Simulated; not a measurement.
# Atoms in B₆P

B₆P in the trigonal space group R3̄m, with a = 5.994 Å and c = 11.854 Å. The picture shows the structure after relaxing cell and atoms with PBE.

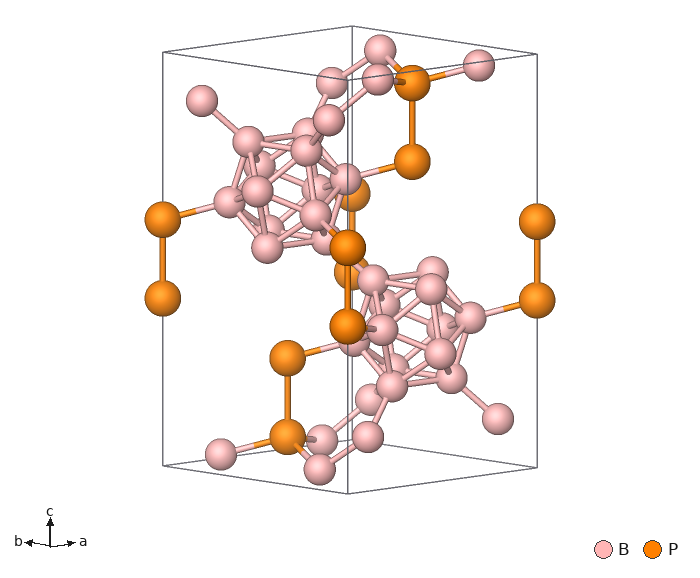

Thin lines mark the conventional cell.

Of the 36 B atoms in the cell, 18 have five B and one P neighbours, five at 1.75–1.81 Å and one at 1.92 Å. The other 18 have six B neighbours, four at 1.74–1.81 Å and two at 1.88 Å. Each P has three B and one P neighbours, three at 1.92 Å and one at 2.25 Å, at the corners of a distorted tetrahedron. Taken together, the bonds run through the whole crystal in three dimensions.

The conventional cell holds 6 formula units in 368.8 Å³, which makes a density of 2.59 g/cm³.

Measured cost: 6.9 s on 8 threads of Arm Neoverse V2, shared host (cell relaxation, PBE, B6P, 14 atoms, k-mesh 6×6×6, cutoff 420 eV).
